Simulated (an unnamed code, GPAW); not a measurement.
# TiPbS3 (model structure): convergence and level of theory in optics

Settings are changed, step by step, from a base run on TiPbS3 (model structure). The cell was made here by substitution or stacking, whether or not such a phase is known. It was built so: All Hf replaced by Ti and O replaced by S in the Pm-3m structure of HfPbO3. The cell is first relaxed with the unnamed code.

Main program and level: GPAW 26.7.0; DFT, PBE, plane-wave PAW (GPAW data sets), scalar-relativistic, RPA, optical limit.

### Step 1. Set-up

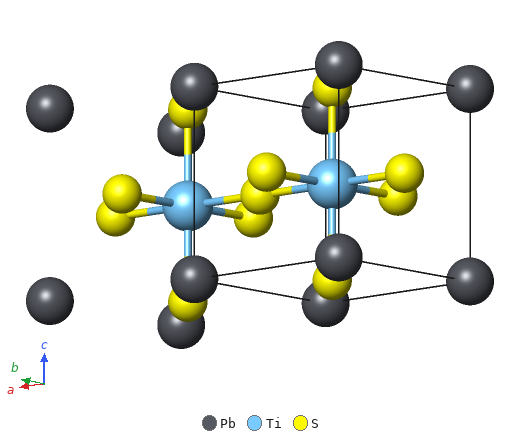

The cell as given, from a free direction (lead dark grey, titanium blue, sulfur yellow). 2×1×1 cells are drawn. Some periodic images of atoms are drawn too.

### Step 2. Relaxation

The structure was built or cut out here, so it is relaxed before any spectrum is computed.

This step: DFT, PBE, plane-wave PAW, default files, scalar-relativistic, relaxation (unnamed code).

Contents of input.yaml:

```yaml
crystal:
  lattice:
    - [4.89049671, 0.0, 0.0]
    - [0.0, 4.89049671, 0.0]
    - [0.0, 0.0, 4.89049671]
  atoms:
    - { symbol: Pb, position: [0.0, 0.0, 0.0] }
    - { symbol: Ti, position: [0.5, 0.5, 0.5] }
    - { symbol: S, position: [0.5, 0.5, 0.0] }
    - { symbol: S, position: [0.5, 0.0, 0.5] }
    - { symbol: S, position: [0.0, 0.5, 0.5] }
kpoints:
  mp_grid: { grid: [5, 5, 5] }
scf:
  occupations: { method: fermi_dirac, width: 0.05 }
hamiltonian:
  xc: pbe
output:
  forces: true
  stress: true
relax:
  f_tol: 0.02
  max_steps: 50
  cell: {}
```

Run with:

```bash
$ dft run input.yaml --threads 1 --pin off --max-ram 4096MiB --backend cpu --events-out ev --progress --plain --runs-dir out
```

Numbers of over 12 decimals in the logs are rounded to 6 here.

Log:

```text
Engine: dft, aarch64-unknown-linux-gnu
Pseudopotentials: kind: paw
Pseudopotential: Pb, paw, valence charge 14, recommended cutoff 420 eV (normal), Pb.paw
Pseudopotential: Ti, paw, valence charge 12, recommended cutoff 420 eV (normal), Ti.paw
Pseudopotential: S, paw, valence charge 6, recommended cutoff 420 eV (normal), S.paw
Functional definition: PBE
  parameter kappa = 0.804
[...]
F+E_penalty+E_count = -17116.13159728 eV   max|allowed force component| = 4.681e-30 eV/Å   (the final SCF, on the basis selected at the relaxed cell)
  cell:  # Å, volume = 108.7210 Å³
    - [4.772777, 0, 0]
    - [0, 4.772777, 0]
    - [0, 0, 4.772777]
  atoms:
    - { symbol: Pb, position: [0, 0, 0] }
    - { symbol: Ti, position: [0.5, 0.5, 0.5] }
    - { symbol: S, position: [0.5, 0.5, 0] }
    - { symbol: S, position: [0.5, 0, 0.5] }
    - { symbol: S, position: [0, 0.5, 0.5] }
[key lines of the parts left out:]
SCF converged after 6 iterations
Free energy (F): -17116.131597 eV
Fermi energy:    8.271984 eV
P = ⅓ Tr σ = 0.0296 GPa (0.296 kbar)
```

Wall time 6.1 s (1 thread of Arm Neoverse V2, shared host); peak memory 0.38 GiB.

Step by step:

```csv
step,energy less that of the first step (eV),largest force component (eV/Å),pressure (GPa),volume (Å³)
1,0.0000,0.0000,-4.81,116.97
2,-0.1317,0.0000,0.03,108.72
3*,-0.1311,0.0000,0.03,108.72
```

Relaxation steps marked * repeat the geometry before them on a plane-wave basis chosen anew for their cell, so energy and pressure can jump there.

Forces are held to the 48 operations that the run works with; a distortion that breaks them can't arise in this run.

```
conventional cell, symmetrised  before  after  change
                         a (Å)   4.890  4.773  -2.4 %
                         b (Å)   4.890  4.773  -2.4 %
                         c (Å)   4.890  4.773  -2.4 %
              volume (Å³/atom)   23.39  21.74  -7.0 %
```

The relaxed structure:

```cif
data_structure
_symmetry_space_group_name_H-M 'P 1'
_symmetry_Int_Tables_number 1
_cell_length_a 4.7728
_cell_length_b 4.7728
_cell_length_c 4.7728
_cell_angle_alpha 90.000
_cell_angle_beta 90.000
_cell_angle_gamma 90.000
_cell_volume 108.72
loop_
_atom_site_label
_atom_site_type_symbol
_atom_site_fract_x
_atom_site_fract_y
_atom_site_fract_z
_atom_site_occupancy
Pb1 Pb 0.00000 0.00000 0.00000 1
Ti2 Ti 0.50000 0.50000 0.50000 1
S3 S 0.50000 0.50000 0.00000 1
S4 S 0.50000 0.00000 0.50000 1
S5 S 0.00000 0.50000 0.50000 1
```

The relaxation ends with a pressure of 0.03 GPa.

### Step 3. Ground state

The self-consistent density comes first; it also tells whether there is a gap, which decides the occupations and the need for a Drude term.

This step: DFT, PBE, plane-wave PAW (GPAW data sets), scalar-relativistic, ground state (GPAW 26.7.0).

Contents of gs.py:

```python
from ase import Atoms
from ase.dft.bandgap import bandgap
from gpaw import GPAW, PW, FermiDirac

atoms = Atoms(['Pb', 'Ti', 'S', 'S', 'S'],
              cell=[[4.772777383800, 0.000000000000, 0.000000000000],
                    [0.000000000000, 4.772777383800, 0.000000000000],
                    [0.000000000000, 0.000000000000, 4.772777383800]],
              scaled_positions=[[0.000000000000, 1.000000000000, 1.000000000000],
                                [0.500000000000, 0.500000000000, 0.500000000000],
                                [0.500000000000, 0.500000000000, 0.000000000000],
                                [0.500000000000, 0.000000000000, 0.500000000000],
                                [1.000000000000, 0.500000000000, 0.500000000000]],
              pbc=[True, True, True])
atoms.calc = GPAW(mode=PW(500), xc='PBE', kpts={'size': (5, 5, 5), 'gamma': True},
                  occupations=FermiDirac(0.05), maxiter=150, txt='gs.txt')
print('energy (eV)', atoms.get_potential_energy())
print('Fermi level (eV)', atoms.calc.get_fermi_level())
print('valence electrons', atoms.calc.get_number_of_electrons())
print('gap (eV)', bandgap(atoms.calc, output=None)[0])
print('direct gap (eV)', bandgap(atoms.calc, direct=True, output=None)[0])
atoms.calc.write('gs.gpw')
```

Run with:

```bash
$ OMP_NUM_THREADS=1 python gs.py
```

Log:

```text
__  _  _
 | _ |_)|_||  |
 |__||  | ||/\| - 26.7.0

Versions:
  Python: 3.12.14
  ASE:    3.29.0
  Numpy:  2.5.5
  Scipy:  1.18.1
  Libxc:  7.0.0

Input parameters:
  mode=PW(ecut=500.0),
  kpts=MonkhorstPack(size=(5, 5, 5), gamma=True),
  maxiter=150,
  occupations=Occupations(name='fermi-dirac', width=0.05, fixmagmom=False),
  xc=XC(name='PBE')

Diagonalizing LCAO Hamiltonian
Converting LCAO to pw mode
[...]
| band index |      eig [eV] | occ [0-2] |
|          0 |       -51.492 |     2.000 |
|        ... |               |           |
|         17 |         4.913 |     2.000 |
|         18 |         4.913 |     2.000 |
[...]
|         29 |        10.173 |     0.000 |
|         30 |        12.176 |     0.000 |

No gap
No difference between direct/indirect transitions

--- standard output ---
energy (eV) -26.534748
Fermi level (eV) 6.178589
valence electrons 44.0
gap (eV) 0.0
direct gap (eV) 0.0
[key lines of the parts left out:]
Converged in 11 steps
Free energy:     -26.548065
dipole moment: (-35.430008, -35.430008, -35.430008)  # |e|*Ang
```

Read-outs, printed or worked out from the files:

- energy: -26.53 eV
- Fermi energy: 6.179 eV
- electrons: 44

There are states at the Fermi level within the smearing, so the occupations stay smeared and the carriers get a Drude term.

### Step 4. Bands for the response

The response needs many more empty bands than the density does.

This step: DFT, PBE, plane-wave PAW (GPAW data sets), scalar-relativistic, bands at fixed density (GPAW 26.7.0).

Contents of nscf.py:

```python
from ase.dft.bandgap import bandgap
from gpaw import GPAW, FermiDirac

calc = GPAW('gs.gpw').fixed_density(kpts={'size': (7, 7, 7), 'gamma': True}, nbands=64, convergence={'bands': 58},
                                    occupations=FermiDirac(0.05), txt='nscf.txt')
print('gap (eV)', bandgap(calc, output=None)[0])
print('direct gap (eV)', bandgap(calc, direct=True, output=None)[0])
print('top band over the Fermi level (eV)', min(calc.get_eigenvalues(kpt=k)[57] for k in range(len(calc.get_ibz_k_points()))) - calc.get_fermi_level())
calc.write('full.gpw', mode='all')
```

Run with:

```bash
$ OMP_NUM_THREADS=1 python nscf.py
```

Log:

```text
Diagonalizing LCAO Hamiltonian
Converting LCAO to pw mode
convergence criteria:
- Maximum integral of absolute [eigenst]ate change: 4e-08 eV^2 / valence electron
maximum number of iterations: 150

SCF iterations
|iter     |      energy | eigst |  dens |
|iter:   1||             | +3.20 |       |
|iter:   2||             | +2.05 |       |
|iter:   3||             | +1.05 |       |
[...]
|iter:  11||             | -6.17 |       |
|iter:  12||             | -7.03 |       |
|iter:  13||             | -7.44c|       |
SCF steps: 13
  __  _  _
 | _ |_)|_||  |
 |__||  | ||/\| - 26.7.0

Versions:
  Python: 3.12.14
  ASE:    3.29.0
  Numpy:  2.5.5
  Scipy:  1.18.1
  Libxc:  7.0.0

Input parameters:
  mode=PW(ecut=500.0),
  convergence={'bands': 58},
  gpts=array([25, 25, 25]),
  kpts=MonkhorstPack(size=(7, 7, 7), gamma=True),
  maxiter=150,
  nbands=64,
  occupations=Occupations(name='fermi-dirac', width=0.05, fixmagmom=False),
  parallel={},
  xc=XC(name='PBE')

--- standard output ---
gap (eV) 0.0
direct gap (eV) 0.0
top band over the Fermi level (eV) 19.167506
```

### Step 5. Dielectric function, RPA

Transitions between filled and empty bands, summed over the zone, give the optical response, so mesh, band count and broadening shape it.

The induced potential is part of this response.

This step: DFT, PBE, plane-wave PAW (GPAW data sets), scalar-relativistic, RPA, optical limit (GPAW 26.7.0).

Contents of df.py:

```python
from gpaw.response.df import DielectricFunction

df = DielectricFunction('full.gpw', frequencies={'type': 'nonlinear', 'domega0': 0.03, 'omega2': 8},
                        ecut=60,
                        eta=0.2,
                        nbands=58,
                        rate=0.1,
                        txt='df.txt')
for direction in ['x']:
    df.get_dielectric_function(xc='RPA', direction=direction, filename=f'df_{direction}.csv')
```

Run with:

```bash
$ OMP_NUM_THREADS=1 python df.py
```

Log:

```text
Using integrator: PointIntegrator
NonLinearFrequencyDescriptor(from 0.000 to 78.754 eV, 518 points)
Nonperiodic BCs:  [False False False]
Using integrator: PointIntegrator
NonLinearFrequencyDescriptor(from 0.000 to 78.754 eV, 518 points)
Nonperiodic BCs:  [False False False]
Using integrator: PointIntegrator

Calculating chi0 body with:
    Ground state adapter containing:
    Number of spins: 1
    Number of kpoints: 343
    Number of irreducible kpoints: 20
    Number of completely occupied states: 19
    Number of partially occupied states: 25

[...]
Integral kind: spectral function wings

Calculating drude chi0 with:
    Number of frequency points:518
    Plasma frequency decay rate: 0.1 eV

    Ground state adapter containing:
    Number of spins: 1
    Number of kpoints: 343
    Number of irreducible kpoints: 20
    Number of completely occupied states: 19
    Number of partially occupied states: 25

Symmetries of q_c:
    Direct symmetries (Uq -> q): 48
    Indirect symmetries (TUq -> q): 0
In total 48 allowed symmetries.

20 groups of equivalent kpoints. 94.169096% reduction.

Integral kind: intraband
Plasma frequency:
[[2.02+0.j 0.  +0.j 0.  +0.j]
 [0.  +0.j 2.02+0.j 0.  +0.j]
 [0.  +0.j 0.  +0.j 2.02+0.j]]
```

Sum at mesh points, not converged in k. Im ε, E ∥ x against photon energy; read off at these points:

```
photon energy (eV)  Im ε, E ∥ x
               1.0         7.85
               1.6         22.3
               2.0         16.1
               3.0         10.0
               4.0         8.62
               5.0         7.04
               6.0         3.86
               7.0         2.24
               8.0         3.24
               9.0         2.11
              10.0         2.05
              11.0         2.08
              12.0         1.88
              13.0         1.44
              14.0        0.996
              15.0        0.766
              16.0        0.686
              17.0        0.717
              18.0        0.774
              19.0        0.649
```

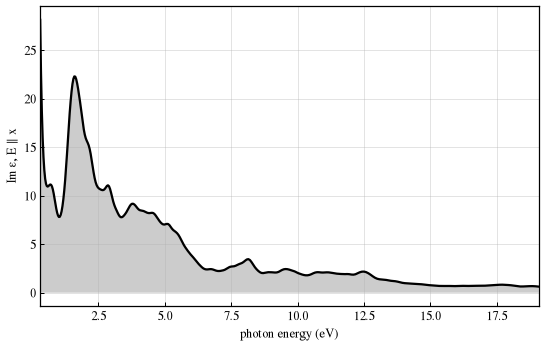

Im ε, E ∥ x, plotted against photon energy.

The Im ε, E ∥ x has a distinct peak at 1.59 eV. 

### Step 6. ALDA kernel

ALDA on top of RPA lets exchange and correlation respond too.

This step: DFT, PBE, plane-wave PAW (GPAW data sets), scalar-relativistic, linear-response TDDFT with the ALDA kernel, optical limit (GPAW 26.7.0).

Changes to df.py since step 5:

```diff
@@ -9,2 +9,2 @@
 for direction in ['x']:
-    df.get_dielectric_function(xc='RPA', direction=direction, filename=f'df_{direction}.csv')
+    df.get_dielectric_function(xc='ALDA', direction=direction, filename=f'df_{direction}.csv')
```

Run with:

```bash
$ OMP_NUM_THREADS=1 python df.py
```

Log:

```text
Using integrator: PointIntegrator
NonLinearFrequencyDescriptor(from 0.000 to 78.754 eV, 518 points)
Nonperiodic BCs:  [False False False]
Using integrator: PointIntegrator
NonLinearFrequencyDescriptor(from 0.000 to 78.754 eV, 518 points)
Nonperiodic BCs:  [False False False]
Using integrator: PointIntegrator

Calculating chi0 body with:
    Ground state adapter containing:
    Number of spins: 1
    Number of kpoints: 343
    Number of irreducible kpoints: 20
    Number of completely occupied states: 19
    Number of partially occupied states: 25

[...]
Integral kind: spectral function wings

Calculating drude chi0 with:
    Number of frequency points:518
    Plasma frequency decay rate: 0.1 eV

    Ground state adapter containing:
    Number of spins: 1
    Number of kpoints: 343
    Number of irreducible kpoints: 20
    Number of completely occupied states: 19
    Number of partially occupied states: 25

Symmetries of q_c:
    Direct symmetries (Uq -> q): 48
    Indirect symmetries (TUq -> q): 0
In total 48 allowed symmetries.

20 groups of equivalent kpoints. 94.169096% reduction.

Integral kind: intraband
Plasma frequency:
[[2.02+0.j 0.  +0.j 0.  +0.j]
 [0.  +0.j 2.02+0.j 0.  +0.j]
 [0.  +0.j 0.  +0.j 2.02+0.j]]
```

The runs together. Im ε against photon energy; read off at these points:

| photon energy (eV) | base run | ALDA kernel |
| --- | --- | --- |
| 1.0 | 7.85 | 7.98 |
| 1.6 | 22.3 | 22.8 |
| 2.0 | 16.1 | 16.4 |
| 3.0 | 10.0 | 10.4 |
| 4.0 | 8.62 | 8.98 |
| 5.0 | 7.04 | 7.11 |
| 6.0 | 3.86 | 3.72 |
| 7.0 | 2.24 | 2.25 |
| 8.0 | 3.24 | 3.50 |
| 9.0 | 2.11 | 2.27 |
| 10.0 | 2.05 | 2.16 |
| 11.0 | 2.08 | 2.25 |
| 12.0 | 1.88 | 2.09 |
| 13.0 | 1.44 | 1.35 |
| 14.0 | 0.996 | 1.02 |
| 15.0 | 0.766 | 0.810 |
| 16.0 | 0.686 | 0.777 |
| 17.0 | 0.717 | 0.804 |
| 18.0 | 0.774 | 0.735 |
| 19.0 | 0.649 | 0.650 |

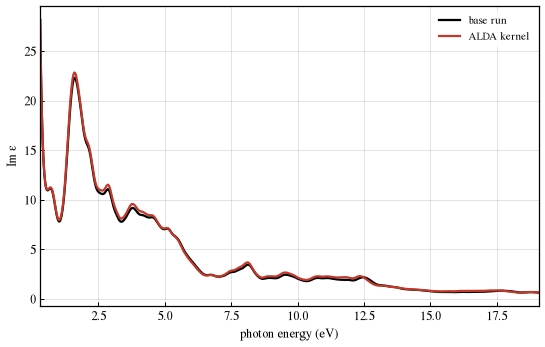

Im ε, plotted against photon energy.

The Im ε (base run) has a distinct peak at 1.59 eV. 

### Step 7. What came out

What this shows: The carriers' damping of 0.1 eV is typed, not computed; it shapes the response at the lowest energies. The run has no spin polarisation; magnetic order or correlation, untested here, could change the spectrum. Spin-orbit coupling is left out although heavy atoms are present. The curves end at 19 eV, about where the summed bands run out. In this version of GPAW the matrix elements of the optical limit are incomplete, which can lower ε − 1 by up to a tenth where first-row anions or d states rule, and shift it by more in d metals. GPAW's carrier term has the form −ωp²/(ω + i·rate)², which damps like twice the rate and fails at low energy, so the curves leave the lowest energies out. In the base run the sum runs over mesh points 0.19 Å⁻¹ apart with no interpolation, so peaks are partly noise of the mesh, and the Drude plasma energy, a sum over the Fermi surface, isn't converged.

[Machine, clock and banner lines and Python warnings are left out of the logs.]

[Logs are printed without paths, hosts, clocks, repeated set-up lines and the standing remarks that a program may print on its own settings, such as how far it seeks lower states.]

[Hosts, paths, dates, database ids (printed as entryN), source tags and the programs' standing remarks are cut or masked in the printed files.]
